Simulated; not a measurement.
## Geometry relaxation of Si₄C₄Cl (part 1 of 3)

The run: geometry relaxation of Si₄C₄Cl (slab, 9 atoms in the cell). Method and program: DFT PBE, scalar-relativistic, plane waves, PAW, PAW set soft_1, spin-polarised.

The structure derives from an entry of the Crystallography Open Database. The input holds or restrains some coordinates. Forces given for the steps count only the free coordinates. Figures and captions count atoms from 1; the log counts them from 0 in places.

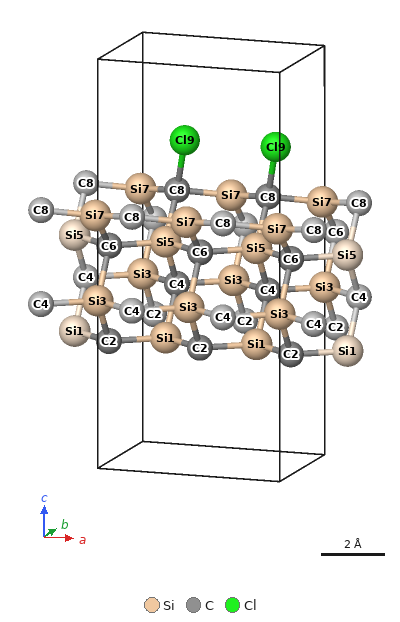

Figure 1. The starting structure (ball-and-stick view of the 2 × 1 repeat of the cell, with the vacuum cut short, seen slightly off an axis; neighbours outside the cell are drawn fainter; atoms are numbered from 1 in the order of the input). An atom can appear more than once, as a periodic image.

**Input**
```yaml
crystal:
  lattice:
    - [3.0967389835, 0.0, 0.0]
    - [0.0, 4.3794502696, 0.0]
    - [0.0, 0.0, 20.1332068409]
  atoms:
    - { symbol: Si, position: [0.5, 0.5, 0.1986767449] }
    - { symbol: C, position: [0.0, 0.25, 0.1986767449] }
    - { symbol: Si, position: [0.0, 0.0, 0.2755829975] }
    - { symbol: C, position: [0.5, 0.75, 0.2755829975] }
    - { symbol: Si, position: [0.5, 0.4971399929, 0.3554907356] }
    - { symbol: C, position: [0.0, 0.2559423736, 0.3541649052] }
    - { symbol: Si, position: [0.0, 0.9498903522, 0.4168952508] }
    - { symbol: C, position: [0.5, 0.7547379257, 0.4288043583] }
    - { symbol: Cl, position: [0.6666666667, 1.588071259, 0.5189627563], spin: 1.0 }
basis:
  ecutwfc: 420
kpoints:
  mp_grid: { grid: [9, 6, 1] }
hamiltonian:
  xc: pbe
  pseudopotentials: { kind: paw, paw: { folder: soft_1 } }
scf:
  occupations: { method: gaussian, width: 0.05 }
output:
  forces: true
  eigenvalues: true
  populations: true
  write_density: true
  write_potential: true
  elf: true
  volumetric_format: npy
magnetization:
  spin_polarized: true
relax:
  adjacent_minimum: "off"
  f_tol: 0.025
  max_steps: 16
  constraints: [{ sites: [0, 1, 2, 3, 4, 5, 6, 7] }, { sites: [8], fix: xy }]
efield:
  axis: 3
  dipole_correction: true
  ramp_width: 0.04
```

Run on 2 threads of AMD EPYC (Zen 5), 32 GiB of memory available, shared host.

Command:
```bash
dft run input.yaml --threads 2 --pin off --max-ram 6144MiB --backend cpu --events-out ev --progress --plain --runs-dir out
```

**What the program printed**
```
Engine: dft, x86_64-unknown-linux-gnu
Pseudopotentials: kind: paw
Pseudopotential: Si, paw, valence charge 4, recommended cutoff 420 eV (normal), [file]
Pseudopotential: C, paw, valence charge 4, recommended cutoff 420 eV (normal), [file]
Pseudopotential: Cl, paw, valence charge 7, recommended cutoff 420 eV (normal), [file]
Functional definition: PBE
  parameter kappa = 0.804
  parameter beta = 0.06672455060314922
  exchange = pbe_x(kappa = kappa, mu = beta*pi^2/3)
  correlation = pbe_c(beta = beta)
Crystal: 9 atoms, lattice volume = 273.047 Å³
Basis set: ecut = 420 eV, 5299 PW (Γ), exchange–correlation on 48×60×270 points (8 copies of the dense FFT grid, shifted against one another)
Bands: 29, of which v1, the nominal top of the filled ones, is band 20 counted from 1 (19 counted from 0)
Symmetry: 1 space group operations
k-points: 28 of 54 (time reversal used)
Non-local potential: Si, projectors of the file, l = 0: 2, l = 1: 2, l = 2: 1
Non-local potential: C, projectors of the file, l = 0: 2, l = 1: 2, l = 2: 1
Non-local potential: Cl, projectors of the file, l = 0: 2, l = 1: 2, l = 2: 1
PAW form: soft (Blöchl's): semilocal exchange-correlation on the pseudo side does not see the compensation charge
PAW one-centre angular grid: Si, 110 points (default); XC on 64 Gauss nodes
PAW one-centre angular grid: C, 110 points (default); XC on 64 Gauss nodes
PAW one-centre angular grid: Cl, 110 points (default); XC on 64 Gauss nodes
Initial density: superposition of atomic densities (neutral atoms: chi_scale 0, normalization atom)
Starting moments: Σ|m| = 1 μB on 1 of 9 sites
Initial wavefunctions: pseudopotential atomic-orbital guess
Functional: x = pbe(κ = 0.804, μ = 0.2195149727645171), c = pbe(β = 0.06672455060314922)
SCF iter   1: F=—  HF=-4630.395492 eV  |F-HF|=—  |Δ(HF+E_count)|=         —  Δρ=4.32e-2 (↑4.32e-2 ↓4.29e-2)  dr2=3.01e1  dr2_m=1.55e-1  M=0.400 μB ∫|m|=0.448 μB  β_m=0.30  ethr=3.10e-3  p=-0.000 e·Å  D=-6.47e-8 V/Å  ΔV_dip=0.00 eV  dr2_dipole=4.94e-1  V_vac-E_F(+/−)=6.56/6.56 eV  ⟨swp⟩=10.3  Hψ=11804  notcnv=0  defer=49
efield: sawtooth ramp at fractional position 0.8388 (placed from the atoms, in the widest stretch of the axis that holds none; the zero of the levels goes with the place), width 0.0400; the density the first Hamiltonian is built on has a dipole p = -0.000 e·Å; the dipole correction subtracts the counter field D = -6.47e-8 V/Å, which shifts the + side's vacuum level by +0.00 eV against the − side's; the planar-averaged density in the ramp window peaks in size at 2.1e-7 e/Å³
preconditioner: auto → LDOS  [metal: Δε(μ)=0.033 eV  Ē_g=11.552 eV  σ=0.050 eV  W_gap=0.33  n_scr=30 (ndim 8)  ℏωp=14.0 eV  f_vac=0.510  D(μ)=3.52/eV (n_scr^D=14)]
spin=Collinear: LDOS preconditioning applied to the charge; magnetization (m = ρ↑ − ρ↓) channel mixes plain (no charge-response kernel on spin).
SCF iter   2: F=—  HF=-4625.427263 eV  |F-HF|=—  |Δ(HF+E_count)|=    4.97e0  Δρ=2.67e-2 (↑2.67e-2 ↓2.59e-2)  dr2=1.24e1  dr2_m=8.74e-2  M=0.414 μB ∫|m|=0.447 μB  β_m=0.30  ethr=3.10e-3  p=-0.014 e·Å  D=-9.45e-3 V/Å  ΔV_dip=0.19 eV  dr2_dipole=2.21e-1  V_vac-E_F(+/−)=6.25/6.06 eV  ⟨swp⟩=3.1  Hψ=3731  notcnv=0  defer=220  κ⁻¹=1.0e0(r=1)
SCF iter   3: F=—  HF=-4622.701301 eV  |F-HF|=—  |Δ(HF+E_count)|=    2.73e0  Δρ=1.11e-2 (↑1.11e-2 ↓8.82e-3)  dr2=1.44e0  dr2_m=5.71e-2  M=0.355 μB ∫|m|=0.384 μB  β_m=0.30  ethr=3.10e-3  p=-0.037 e·Å  D=-2.48e-2 V/Å  ΔV_dip=0.50 eV  dr2_dipole=5.32e-4  V_vac-E_F(+/−)=5.65/5.15 eV  ⟨swp⟩=4.6  Hψ=3912  notcnv=0  defer=226  κ⁻¹=1.5e-2(r=2)
SCF iter   4: F=—  HF=-4622.567685 eV  |F-HF|=—  |Δ(HF+E_count)|=   1.34e-1  Δρ=7.02e-3 (↑7.02e-3 ↓5.13e-3)  dr2=5.85e-1  dr2_m=3.13e-2  M=0.405 μB ∫|m|=0.425 μB  β_m=0.30  ethr=3.10e-3  p=-0.037 e·Å  D=-2.47e-2 V/Å  ΔV_dip=0.50 eV  dr2_dipole=5.01e-4  V_vac-E_F(+/−)=5.43/4.94 eV  ⟨swp⟩=2.0  Hψ=2286  notcnv=0  defer=233  κ⁻¹=4.7e-3(r=3)
SCF iter   5: F=—  HF=-4622.545029 eV  |F-HF|=—  |Δ(HF+E_count)|=   2.27e-2  Δρ=4.87e-3 (↑4.87e-3 ↓3.44e-3)  dr2=2.74e-1  dr2_m=1.83e-2  M=0.403 μB ∫|m|=0.419 μB  β_m=0.30  ethr=1.50e-3  p=-0.033 e·Å  D=-2.20e-2 V/Å  ΔV_dip=0.44 eV  dr2_dipole=1.08e-4  V_vac-E_F(+/−)=5.20/4.75 eV  ⟨swp⟩=2.4  Hψ=1938  notcnv=0  defer=238  κ⁻¹=6.8e-4(r=4)
SCF iter   6: F=—  HF=-4622.518456 eV  |F-HF|=—  |Δ(HF+E_count)|=   2.66e-2  Δρ=3.05e-3 (↑3.05e-3 ↓2.14e-3)  dr2=4.66e-2  dr2_m=1.11e-2  M=0.422 μB ∫|m|=0.436 μB  β_m=0.30  ethr=7.01e-4  p=-0.014 e·Å  D=-9.29e-3 V/Å  ΔV_dip=0.19 eV  dr2_dipole=6.62e-4  V_vac-E_F(+/−)=5.03/4.84 eV  ⟨swp⟩=3.4  Hψ=2955  notcnv=0  defer=233  κ⁻¹=1.2e-4(r=5)
SCF iter   7: F=—  HF=-4622.523941 eV  |F-HF|=—  |Δ(HF+E_count)|=   5.49e-3  Δρ=2.26e-3 (↑2.26e-3 ↓1.53e-3)  dr2=2.41e-2  dr2_m=6.72e-3  M=0.434 μB ∫|m|=0.446 μB  β_m=1.20  ethr=1.20e-4  p=-0.012 e·Å  D=-8.03e-3 V/Å  ΔV_dip=0.16 eV  dr2_dipole=3.42e-4  V_vac-E_F(+/−)=4.99/4.83 eV  ⟨swp⟩=2.8  Hψ=2524  notcnv=0  defer=232
Mixer restart at iter 7: flushing history
spin-set hold released at iteration 7 (site moments contracting): the magnetisation degrees of freedom join the quasi-Newton model from the next iteration; the mixer history was flushed
SCF iter   8: F=—  HF=-4622.535328 eV  |F-HF|=—  |Δ(HF+E_count)|=   1.14e-2  Δρ=1.16e-3 (↑1.16e-3 ↓8.25e-4)  dr2=1.75e-2  dr2_m=9.06e-4  M=0.495 μB ∫|m|=0.505 μB  β_m=0.35  ethr=6.17e-5  p=-0.011 e·Å  D=-7.19e-3 V/Å  ΔV_dip=0.14 eV  dr2_dipole=4.00e-3  V_vac-E_F(+/−)=4.98/4.84 eV  ⟨swp⟩=2.8  Hψ=2329  notcnv=0  defer=232
density mixer auto → msr1: a metal under ldos (density of states about μ 0.78 of a free-electron gas's, 30 screened modes)
SCF iter   9: F=—  HF=-4622.536379 eV  |F-HF|=—  |Δ(HF+E_count)|=   1.05e-3  Δρ=1.00e-3 (↑1.00e-3 ↓6.79e-4)  dr2=1.43e-2  dr2_m=7.76e-4  M=0.513 μB ∫|m|=0.523 μB  β_m=0.67  ethr=4.49e-5  p=-0.009 e·Å  D=-6.10e-3 V/Å  ΔV_dip=0.12 eV  dr2_dipole=4.50e-3  V_vac-E_F(+/−)=4.98/4.85 eV  ⟨swp⟩=1.1  Hψ=1415  notcnv=0  defer=232
SCF iter  10: F=—  HF=-4622.539366 eV  |F-HF|=—  |Δ(HF+E_count)|=   2.99e-3  Δρ=6.02e-4 (↑6.02e-4 ↓3.69e-4)  dr2=8.29e-3  dr2_m=3.72e-4  M=0.564 μB ∫|m|=0.578 μB  β_m=0.84  ethr=3.66e-5  p=-0.002 e·Å  D=-1.55e-3 V/Å  ΔV_dip=0.03 eV  dr2_dipole=4.49e-3  V_vac-E_F(+/−)=4.94/4.90 eV  ⟨swp⟩=2.9  Hψ=2398  notcnv=0  defer=232
SCF iter  11: F=—  HF=-4622.540115 eV  |F-HF|=—  |Δ(HF+E_count)|=   7.50e-4  Δρ=2.37e-4 (↑2.37e-4 ↓1.51e-4)  dr2=6.23e-4  dr2_m=6.59e-5  M=0.576 μB ∫|m|=0.610 μB  β_m=0.86  ethr=2.12e-5  p=0.003 e·Å  D=1.81e-3 V/Å  ΔV_dip=-0.04 eV  dr2_dipole=2.70e-4  V_vac-E_F(+/−)=4.89/4.93 eV  ⟨swp⟩=2.2  Hψ=1829  notcnv=0  defer=235
SCF iter  12: F=—  HF=-4622.540267 eV  |F-HF|=—  |Δ(HF+E_count)|=   1.52e-4  Δρ=7.93e-5 (↑7.77e-5 ↓7.93e-5)  dr2=3.21e-5  dr2_m=9.80e-6  M=0.581 μB ∫|m|=0.633 μB  β_m=0.83  ethr=1.60e-6  p=0.005 e·Å  D=3.57e-3 V/Å  ΔV_dip=-0.07 eV  dr2_dipole=2.29e-6  V_vac-E_F(+/−)=4.87/4.94 eV  ⟨swp⟩=2.6  Hψ=2991  notcnv=0  defer=235
SCF iter  13: F=—  HF=-4622.540278 eV  |F-HF|=—  |Δ(HF+E_count)|=   1.09e-5  Δρ=4.43e-5 (↑4.43e-5 ↓3.67e-5)  dr2=8.72e-6  dr2_m=3.54e-6  M=0.580 μB ∫|m|=0.633 μB  β_m=0.91  ethr=4.01e-8  p=0.005 e·Å  D=3.47e-3 V/Å  ΔV_dip=-0.07 eV  dr2_dipole=1.95e-6  V_vac-E_F(+/−)=4.87/4.94 eV  ⟨swp⟩=27.8  Hψ=21727  notcnv=0
SCF iter  14: F=—  HF=-4622.540285 eV  |F-HF|=—  |Δ(HF+E_count)|=   6.18e-6  Δρ=2.25e-5 (↑2.25e-5 ↓1.73e-5)  dr2=4.77e-6  dr2_m=6.95e-7  M=0.580 μB ∫|m|=0.634 μB  β_m=0.85  ethr=2.24e-8  p=0.005 e·Å  D=3.43e-3 V/Å  ΔV_dip=-0.07 eV  dr2_dipole=1.52e-6  V_vac-E_F(+/−)=4.87/4.94 eV  ⟨swp⟩=16.7  Hψ=16076  notcnv=0
SCF iter  15: F=—  HF=-4622.540286 eV  |F-HF|=—  |Δ(HF+E_count)|=   1.19e-6  Δρ=7.80e-6 (↑7.80e-6 ↓7.49e-6)  dr2=1.20e-7  dr2_m=1.28e-7  M=0.580 μB ∫|m|=0.635 μB  β_m=0.87  ethr=1.22e-8  p=0.005 e·Å  D=3.40e-3 V/Å  ΔV_dip=-0.07 eV  dr2_dipole=1.27e-9  V_vac-E_F(+/−)=4.87/4.94 eV  ⟨swp⟩=15.9  Hψ=15360  notcnv=0
SCF iter  16: F=—  HF=-4622.540286 eV  |F-HF|=—  |Δ(HF+E_count)|=   4.88e-7  Δρ=3.55e-6 (↑3.55e-6 ↓3.06e-6)  dr2=4.95e-8  dr2_m=2.26e-8  M=0.580 μB ∫|m|=0.636 μB  β_m=0.89  ethr=3.07e-10  p=0.005 e·Å  D=3.41e-3 V/Å  ΔV_dip=-0.07 eV  dr2_dipole=1.27e-9  V_vac-E_F(+/−)=4.87/4.94 eV  ⟨swp⟩=13.9  Hψ=14076  notcnv=0
SCF iter  17: F=-4622.540286 eV  HF=-4622.540286 eV  |F-HF|=1.42e-9  |Δ(HF+E_count)|=   1.02e-7  Δρ=1.65e-6 (↑1.65e-6 ↓1.48e-6)  dr2=1.72e-8  dr2_m=4.93e-9  M=0.580 μB ∫|m|=0.636 μB  ethr=1.27e-10  p=0.005 e·Å  D=3.41e-3 V/Å  ΔV_dip=-0.07 eV  dr2_dipole=2.38e-10  V_vac-E_F(+/−)=4.87/4.94 eV  ⟨swp⟩=12.9  Hψ=12379  notcnv=0
SCF 1 converged in 17 iterations: F = -4622.540286 eV  dr2 = 1.72e-8
  greatest PAW one-centre occupation: 0.915 electrons in one spin orbital (limit 2), on the Cl atom at site 8 (counted from 0), in its partial waves of l = 0
relax step   1: F+E_penalty+E_count = -4622.54028631 eV  Δ(F+E_penalty+E_count) = +0.000e0 eV  max|allowed force component| = 5.637e-1 eV/Å  Δτ_max = 0.0000 Å  (17 SCF iters, dr2 threshold 1.56e-5 eV, accepted)
Initial density: handed on by an earlier stage of this run
Starting moments: Σ|m| = 1 μB on 1 of 9 sites; this step starts from the density that it was given
Initial wavefunctions: those handed on with the density
iter 1 solved again at ethr=1.55e-4 eV; its pass at ethr=3.10e-3 eV (dr2=6.06e-2 eV) is discarded
```
